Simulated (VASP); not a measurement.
# ZnCu: vacancies and antisites compared, part 3 of 6

Wanted: a map of the native defects of ZnCu, all in one supercell and at one level. The start is a cell from a database of measured crystal structures.

VASP 6.6.1, plane waves and PAW; the level of theory is named at each step.

So far. Step 2 (Relaxing the host crystal): The run ended after 2 ionic steps, 0.003 eV below its first step, once forces and stress met EDIFFG = -0.02. Step 3 (The perfect supercell): The host is treated as a metal, as its relaxation found a gap under 0.3 eV or none, and only the neutral defect is run.

## Step 4: Reference Cu

This step: PBE; plane waves and PAW (Cu) (VASP 6.6.1).

System of this step: Cu. It takes space group Fm-3m (No. 225, cubic). Conventional cell: a = 3.610 Å, b = 3.610 Å, c = 3.610 Å, α = 90.00°, β = 90.00°, γ = 90.00°. Nearest to Cu lie 12 Cu at 2.55 Å.

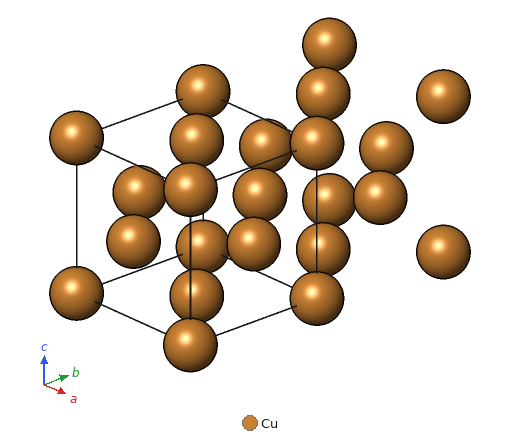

The cell of this step (copper orange). 1×2×1 conventional cells are drawn. Some periodic images of atoms are drawn too.

The reference for Cu is its crystal, relaxed at the cutoff of the large cell.

The input, INCAR:

```
SYSTEM = Cu
PREC = Normal
ENCUT = 300
EDIFF = 1E-05
NELM = 120
ISMEAR = 1
SIGMA = 0.1
LREAL = Auto
ALGO = Fast
GGA = PE
NBANDS = 11
LASPH = .TRUE.
LORBIT = 11
LWAVE = .FALSE.
LCHARG = .FALSE.
KPAR = 8
IBRION = 2
NSW = 25
ISIF = 3
EDIFFG = -0.02
POTIM = 0.4
```

The input, POSCAR:

```
Cu
1.0
    0.0000000000      1.8050000000      1.8050000000
    1.8050000000      0.0000000000      1.8050000000
    1.8050000000      1.8050000000      0.0000000000
Cu
1
Direct
    0.0000000000      0.0000000000      0.0000000000
```

The input, KPOINTS:

```
Automatic mesh
0
Gamma
13 13 13
0 0 0
```

The projector-augmented-wave data sets are Cu (PBE family, release 64).

Launch:

```sh
mpirun -np 8 vasp_std
```

The program printed:

```text
[banner, memory and clock lines left out]
running    8 mpi-ranks, on    1 nodes
 distrk:  each k-point on    1 cores,    8 groups
 distr:  one band on    1 cores,    1 groups

 POSCAR found type information on POSCAR Cu
 POSCAR found :  1 types and       1 ions
 [... a notice as in an earlier step ...]

|                                                                             |
|               ----> ADVICE to this user running VASP <----                  |
|                                                                             |
|     You have a (more or less) 'small supercell' and for smaller cells       |
|     it is recommended to use the reciprocal-space projection scheme!        |
|     The real-space optimization is not efficient for small cells and it     |
|     is also less accurate ...                                               |
|     Therefore, set LREAL=.FALSE. in the INCAR file.                         |
|                                                                             |

 LDA part: xc-table for (Slater+PW92), standard interpolation
 POSCAR, INCAR and KPOINTS ok, starting setup
 FFT: planning ... GRIDC
 FFT: planning ... GRID_SOFT
 FFT: planning ... GRID
 WAVECAR not read
 entering main loop
       N       E                     dE             d eps       ncg     rms          rms(c)
DAV:   1     0.318203410820E+02    0.31820E+02   -0.39713E+03  1965   0.108E+03
DAV:   2    -0.403800293069E+01   -0.35858E+02   -0.33480E+02  1878   0.164E+02
DAV:   3    -0.463267026991E+01   -0.59467E+00   -0.57584E+00  2173   0.261E+01
DAV:   4    -0.463584781606E+01   -0.31775E-02   -0.31772E-02  2020   0.166E+00
DAV:   5    -0.463587898318E+01   -0.31167E-04   -0.31167E-04  2156   0.166E-01    0.770E+00
RMM:   6    -0.407120433598E+01    0.56467E+00   -0.37663E+00  1855   0.365E+01    0.433E+00
RMM:   7    -0.373957224150E+01    0.33163E+00   -0.60975E-01  1852   0.145E+01    0.989E-01
RMM:   8    -0.372832855675E+01    0.11244E-01   -0.12994E-02  1862   0.120E+00    0.263E-01
RMM:   9    -0.372703234432E+01    0.12962E-02   -0.32972E-03  1878   0.107E+00    0.227E-02
RMM:  10    -0.372707636810E+01   -0.44024E-04   -0.42007E-04  1907   0.272E-01    0.114E-02
RMM:  11    -0.372708385479E+01   -0.74867E-05   -0.71252E-05  1735   0.931E-02
   1 F= -.37270839E+01 E0= -.37270717E+01  d E =-.372708E+01
 curvature:   0.00 expect dE= 0.000E+00 dE for cont linesearch  0.000E+00
 trial: gam= 0.00000 g(F)=  0.141E-63 g(S)=  0.144E-03 ort = 0.000E+00 (trialstep = 0.100E+01)
 search vector abs. value=  0.144E-03
 bond charge predicted
       N       E                     dE             d eps       ncg     rms          rms(c)
DAV:   1    -0.373087247697E+01   -0.37961E-02   -0.65499E-02  1854   0.537E+00    0.517E-01
RMM:   2    -0.372817474708E+01    0.26977E-02   -0.12346E-02  1859   0.203E+00    0.232E-01
RMM:   3    -0.372709985354E+01    0.10749E-02   -0.17268E-03  1854   0.776E-01    0.935E-02
RMM:   4    -0.372700031322E+01    0.99540E-04   -0.70358E-05  1801   0.911E-02    0.301E-02
RMM:   5    -0.372698569471E+01    0.14619E-04   -0.32895E-05  1666   0.113E-01    0.426E-03
RMM:   6    -0.372698582869E+01   -0.13398E-06   -0.48270E-06  1223   0.221E-02
   2 F= -.37269858E+01 E0= -.37269704E+01  d E =0.980261E-04
[...]
3 F= -.37270741E+01 E0= -.37270607E+01  d E =0.980213E-05
[...]
4 F= -.37270837E+01 E0= -.37270709E+01  d E =0.131722E-06
[...]
5 F= -.37270782E+01 E0= -.37270651E+01  d E =0.563984E-05
[...]
6 F= -.37270815E+01 E0= -.37270685E+01  d E =0.239852E-05
[...]
7 F= -.37270822E+01 E0= -.37270693E+01  d E =0.167216E-05
[...]
8 F= -.37270816E+01 E0= -.37270687E+01  d E =0.227563E-05
 curvature:  -0.00 expect dE=-0.550E-06 dE for cont linesearch -0.550E-06
 ZBRENT: interpolating
 opt :   0.2571  next Energy=    -3.727083 (dE= 0.117E-05)
 bond charge predicted
       N       E                     dE             d eps       ncg     rms          rms(c)
DAV:   1    -0.372708190342E+01   -0.23891E-06   -0.41160E-07   990   0.128E-02    0.247E-03
RMM:   2    -0.372708179695E+01    0.10647E-06   -0.28761E-07   731   0.100E-02
   9 F= -.37270818E+01 E0= -.37270689E+01  d E =0.205784E-05
 curvature:  -0.00 expect dE=-0.148E-07 dE for cont linesearch -0.148E-07
 trial: gam=-0.18006 g(F)=  0.188E-63 g(S)=  0.796E-05 ort = 0.338E-04 (trialstep = 0.851E+00)
 search vector abs. value=  0.442E-06
 reached required accuracy - stopping structural energy minimisation
```

Run time: 15 s. Hardware: 8 MPI ranks of AMD EPYC 7R43, shared host; peak memory 0.6 GiB; 1.9 min of CPU time.

OUTCAR, selected parts (step 4):

```text
  LATTYP: Found a face centered cubic cell.
 ALAT       =     3.6100000000

The static configuration has the point symmetry O_h .

 Found     84 irreducible k-points:

   k-points           NKPTS =     84   k-points in BZ     NKDIM =     84   number of bands    NBANDS=     11

   dimension x,y,z NGX =    12 NGY =   12 NGZ =   12
   dimension x,y,z NGXF=    24 NGYF=   24 NGZF=   24

   ENCUT  =  300.0 eV  22.05 Ry    4.70 a.u.   3.61  3.61  3.61*2*pi/ulx,y,z

   NELECT =      11.0000    total number of electrons

 E-fermi :   7.8612

 k-point     1 :       0.0000    0.0000    0.0000
  band No.  band energies     occupation
    ...
      2       4.6033      2.00000
      3       4.6033      2.00000
      4       4.6033      2.00000
      5       5.4320      2.00000
      6       5.4320      2.00000
      7      30.2941      0.00000
      8      32.9715      0.00000
      9      32.9716      0.00000
     10      32.9716      0.00000
     11      35.4644      0.00000

 k-point     2 :       0.0769    0.0000    0.0000
  band No.  band energies     occupation
    ...
      2       4.5569      2.00000
      3       4.6435      2.00000
      4       4.6435      2.00000
      5       5.4163      2.00000
      6       5.4163      2.00000
      7      28.8659      0.00000
      8      31.2453      0.00000
      9      32.3530      0.00000
     10      32.3531      0.00000
     11      36.3827      0.00000

  Total       -0.0082939     -0.0082939     -0.0082939     -0.0000000     -0.0000000      0.0000000
  in kB       -1.1309977     -1.1309977     -1.1309977     -0.0000000     -0.0000000      0.0000000
  external PRESSURE =      -1.1309977 kB  Pullay stress =       0.0000000 kB

  energy-cutoff  :      300.00
  volume of cell :       11.75
      direct lattice vectors                 reciprocal lattice vectors
     0.000000000  1.804369313  1.804369313    -0.277105134  0.277105134  0.277105134
     1.804369313  0.000000000  1.804369313     0.277105134 -0.277105134  0.277105134
     1.804369313  1.804369313  0.000000000     0.277105134  0.277105134 -0.277105134

 POSITION                                       TOTAL-FORCE (eV/Angst)
 -----------------------------------------------------------------------------------
      0.00000      0.00000      0.00000         0.000000      0.000000     -0.000000
 -----------------------------------------------------------------------------------
    total drift:                               -0.000000     -0.000000     -0.000000

  FREE ENERGIE OF THE ION-ELECTRON SYSTEM (eV)
  ---------------------------------------------------
  free  energy   TOTEN  =        -3.7270817969 eV

  energy  without entropy=       -3.7270430529  energy(sigma->0) =       -3.72706888

 total charge
# of ion       s       p       d       tot
------------------------------------------
    1        0.449   0.386   9.174  10.009

[... 2 parts as in an earlier step ...]

[... 7 further parts left out ...]
```

CONTCAR:

```
Cu
   1.00000000000000
     0.0000000000000000    1.8043693129035210    1.8043693129035210
     1.8043693129035210    0.0000000000000000    1.8043693129035210
     1.8043693129035210    1.8043693129035210    0.0000000000000000
  Cu
     1
Direct
     0.0000000000000000    0.0000000000000000    0.0000000000000000
```

Little changed from the start: no atom moved by 0.005 Å and no cell edge by 0.1 %.

This step gave:

* electronic cycles: 39
* electrons: 11
* free energy (TOTEN): -3.727 eV
* Fermi energy: 7.861 eV

The run ended after 9 ionic steps, 0.000 eV above its first step, once forces and stress met EDIFFG = -0.02.

Energy at zero smearing: -3.72707 eV.

## Step 5: Reference Zn

This step: PBE; plane waves and PAW (Zn) (VASP 6.6.1).

System of this step: Zn. It takes space group P6_3/mmc (No. 194, hexagonal). The conventional cell has a = 2.660 Å, b = 2.660 Å, c = 4.937 Å, α = 90.00°, β = 90.00°, γ = 120.00°. Zn has 12 Zn at 2.66 to 2.91 Å nearest.

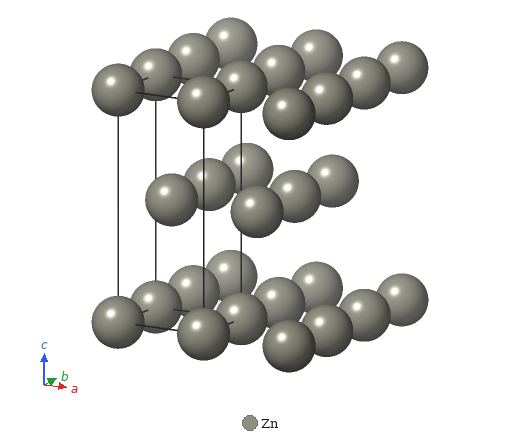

The cell of this step (zinc grey). 2×3×1 cells are drawn. Some periodic images of atoms are drawn too.

The reference for Zn is its crystal, relaxed at the cutoff of the large cell.

INCAR: that of step 4 with these lines changed.

```diff
@@ -1,2 +1,2 @@
-SYSTEM = Cu
+SYSTEM = Zn
 PREC = Normal
@@ -10,4 +10,3 @@
 GGA = PE
-NBANDS = 11
-LASPH = .TRUE.
+NBANDS = 18
 LORBIT = 11
```

The input, POSCAR:

```
Zn
1.0
    2.6600000000      0.0000000000      0.0000000000
   -1.3300000000      2.3036275741      0.0000000000
    0.0000000000      0.0000000000      4.9369600000
Zn
2
Direct
    0.0000000000      0.0000000000      0.0000000000
    0.3333333333      0.6666666667      0.5000000000
```

The input, KPOINTS:

```
Automatic mesh
0
Gamma
11 11 6
0 0 0
```

The projector-augmented-wave data sets are Zn (PBE family, release 64).

Launch:

```sh
mpirun -np 8 vasp_std
```

The program printed:

```text
[banner, memory and clock lines left out]
running    8 mpi-ranks, on    1 nodes
 distrk:  each k-point on    1 cores,    8 groups
 distr:  one band on    1 cores,    1 groups

 POSCAR found type information on POSCAR Zn
 POSCAR found :  1 types and       2 ions
 [... a notice as in an earlier step ...]

 [... a notice as in an earlier step ...]

 LDA part: xc-table for (Slater+PW92), standard interpolation
 POSCAR, INCAR and KPOINTS ok, starting setup
 FFT: planning ... GRIDC
 FFT: planning ... GRID_SOFT
 FFT: planning ... GRID
 WAVECAR not read
 entering main loop
       N       E                     dE             d eps       ncg     rms          rms(c)
DAV:   1     0.856717586165E+02    0.85672E+02   -0.91548E+03  2360   0.147E+03
DAV:   2     0.496558467428E+00   -0.85175E+02   -0.83517E+02  2330   0.240E+02
DAV:   3    -0.239677576857E+01   -0.28933E+01   -0.28862E+01  2578   0.522E+01
DAV:   4    -0.240831671004E+01   -0.11541E-01   -0.11539E-01  2580   0.341E+00
DAV:   5    -0.240833051035E+01   -0.13800E-04   -0.13800E-04  2496   0.102E-01    0.404E+00
RMM:   6    -0.221799760146E+01    0.19033E+00   -0.74100E-01  2304   0.102E+01    0.307E+00
RMM:   7    -0.220884056917E+01    0.91570E-02   -0.19425E-02  2304   0.194E+00    0.153E+00
RMM:   8    -0.220346887183E+01    0.53717E-02   -0.50176E-03  2304   0.616E-01    0.943E-02
RMM:   9    -0.220347062701E+01   -0.17552E-05   -0.12659E-03  2304   0.491E-01    0.894E-02
RMM:  10    -0.220342968743E+01    0.40940E-04   -0.19356E-04  2301   0.149E-01    0.393E-03
RMM:  11    -0.220343121527E+01   -0.15278E-05   -0.11254E-05  1372   0.324E-02
   1 F= -.22034312E+01 E0= -.22034521E+01  d E =-.220343E+01
 curvature:   0.00 expect dE= 0.000E+00 dE for cont linesearch  0.000E+00
 trial: gam= 0.00000 g(F)=  0.216E-45 g(S)=  0.170E-02 ort = 0.000E+00 (trialstep = 0.100E+01)
 search vector abs. value=  0.170E-02
 bond charge predicted
       N       E                     dE             d eps       ncg     rms          rms(c)
DAV:   1    -0.221186154554E+01   -0.84319E-02   -0.14381E-01  2640   0.352E+00    0.546E-01
RMM:   2    -0.220698065799E+01    0.48809E-02   -0.55059E-03  2304   0.858E-01    0.313E-01
RMM:   3    -0.220490029662E+01    0.20804E-02   -0.16165E-03  2304   0.368E-01    0.916E-02
RMM:   4    -0.220480460999E+01    0.95687E-04   -0.36779E-04  2304   0.190E-01    0.227E-02
RMM:   5    -0.220480745133E+01   -0.28413E-05   -0.23892E-05  1555   0.572E-02
   2 F= -.22048075E+01 E0= -.22046844E+01  d E =-.137624E-02
[...]
3 F= -.22088881E+01 E0= -.22088338E+01  d E =-.545689E-02
[...]
4 F= -.22091211E+01 E0= -.22090914E+01  d E =-.233016E-03
[...]
5 F= -.22091900E+01 E0= -.22091764E+01  d E =-.301936E-03
[...]
6 F= -.22091360E+01 E0= -.22091126E+01  d E =-.247845E-03
[...]
7 F= -.22090802E+01 E0= -.22090484E+01  d E =-.192083E-03
 curvature:  -0.62 expect dE=-0.923E-04 dE for cont linesearch -0.262E-04
 ZBRENT: interpolating
 opt :   0.5174  next Energy=    -2.209142 (dE=-0.254E-03)
 bond charge predicted
       N       E                     dE             d eps       ncg     rms          rms(c)
DAV:   1    -0.220924121144E+01   -0.16076E-03   -0.14444E-03  2550   0.637E-01    0.800E-02
RMM:   2    -0.220913144692E+01    0.10976E-03   -0.35965E-04  2304   0.226E-01    0.284E-02
RMM:   3    -0.220912060595E+01    0.10841E-04   -0.11510E-05  1351   0.395E-02    0.163E-02
RMM:   4    -0.220911372577E+01    0.68802E-05   -0.45751E-06  1327   0.191E-02
   8 F= -.22091137E+01 E0= -.22090871E+01  d E =-.225618E-03
 curvature:  -0.16 expect dE=-0.768E-05 dE for cont linesearch -0.192E-08
 trial: gam=-0.08808 g(F)=  0.173E-44 g(S)=  0.494E-04 ort = 0.321E-05 (trialstep = 0.138E+01)
 search vector abs. value=  0.553E-04
 reached required accuracy - stopping structural energy minimisation
```

Elapsed: 14 s, on 8 MPI ranks; peak memory 0.71 GiB.

OUTCAR, selected parts (step 5):

```text
   k-points           NKPTS =     64   k-points in BZ     NKDIM =     64   number of bands    NBANDS=     18

   ENCUT  =  300.0 eV  22.05 Ry    4.70 a.u.   3.76  3.76  6.97*2*pi/ulx,y,z

   NELECT =      24.0000    total number of electrons

 E-fermi :   3.1640

 k-point     1 :       0.0000    0.0000    0.0000
  band No.  band energies     occupation
    ...
      9      -4.1757      2.00000
     10      -3.9342      2.00000
     11      -3.9341      2.00000
     12      -0.3767      2.00000
     13       0.4549      2.00000
     14      17.8046      0.00000
     15      20.0040      0.00000
     16      20.0041      0.00000
     17      21.1819      0.00000
     18      21.7371      0.00000

  Total       -0.0344746     -0.0344746      0.0135700     -0.0000000     -0.0000000     -0.0000000
  in kB       -1.8223870     -1.8223870      0.7173328     -0.0000000     -0.0000000     -0.0000000
  external PRESSURE =      -0.9758138 kB  Pullay stress =       0.0000000 kB

 POSITION                                       TOTAL-FORCE (eV/Angst)
 -----------------------------------------------------------------------------------
      0.00000     -0.00000      0.00000        -0.000000      0.000000      0.000000
     -0.00000      1.55188      2.42196         0.000000     -0.000000     -0.000000
 -----------------------------------------------------------------------------------
    total drift:                                0.000000     -0.000000     -0.000000

  FREE ENERGIE OF THE ION-ELECTRON SYSTEM (eV)
  ---------------------------------------------------
  free  energy   TOTEN  =        -2.2091137258 eV

  energy  without entropy=       -2.2090339755  energy(sigma->0) =       -2.20908714

[... 1 part as in an earlier step ...]

[... 15 further parts left out ...]
```

CONTCAR:

```
Zn
   1.00000000000000
     2.6879433063519547    0.0000000000000000    0.0000000000000000
    -1.3439716531759773    2.3278271872675744   -0.0000000000000000
     0.0000000000000000   -0.0000000000000000    4.8439287839743823
  Zn
     2
Direct
     0.0000000000000000    0.0000000000000000    0.0000000000000000
     0.3333333332999970    0.6666666667000030    0.5000000000000000
```

The run keeps the 24 symmetry operations of its start, so it cannot find a distortion of lower symmetry.

The steps of the relaxation:

```
step  energy less that of the first step (eV)  largest force (eV/Å)  pressure (GPa)  volume (Å³)
   1                                   0.0000                0.0000            0.11        30.25
   2                                  -0.0014                0.0000            0.81        30.29
   3                                  -0.0055                0.0000           -0.54        30.39
   4                                  -0.0057                0.0000           -0.12        30.13
   5                                  -0.0058                0.0000            0.28        30.22
   6                                  -0.0057                0.0000            0.05        30.29
   7                                  -0.0056                0.0000           -0.25        30.33
   8                                  -0.0057                0.0000           -0.10        30.31
```

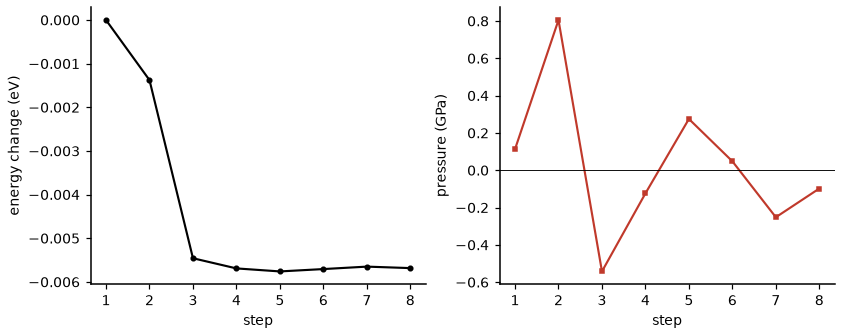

Energy and pressure along the relaxation.

```
conventional cell, symmetrised  before  after  change
                         a (Å)   2.660  2.688  +1.1 %
                         b (Å)   2.660  2.688  +1.1 %
                         c (Å)   4.937  4.844  -1.9 %
              volume (Å³/atom)   15.13  15.15  +0.2 %
```

The relaxed structure:

```xyz
2
Lattice="2.6879 0.0000 0.0000 -1.3440 2.3278 0.0000 0.0000 0.0000 4.8439" Properties=species:S:1:pos:R:3 pbc="T T T"
Zn    0.0000    0.0000    0.0000
Zn    0.0000    1.5519    2.4220
```

This step gave:

```
electronic cycles   : 47
electrons           : 24
free energy (TOTEN) : -2.209 eV
Fermi energy        : 3.164 eV
```

The run ended after 8 ionic steps, 0.006 eV below its first step, once forces and stress met EDIFFG = -0.02.

Energy at zero smearing: -2.20909 eV.

[end of part 3 of 6]

[Lines on the potential files, build, host, timing and source positions are cut from VASP's logs without a mark.]

[Logs are printed without paths, hosts, clocks, repeated set-up lines and the standing remarks that a program may print on its own settings, such as how far it seeks lower states.]

[Hosts, paths, dates, database ids (printed as entryN), source tags and the programs' standing remarks are cut or masked in the printed files.]

[Runs that stopped without an error message from VASP are left out.]

[In band tables of VASP the shares of atoms and orbitals are scaled to a sum of 1 inside the atoms' spheres.]
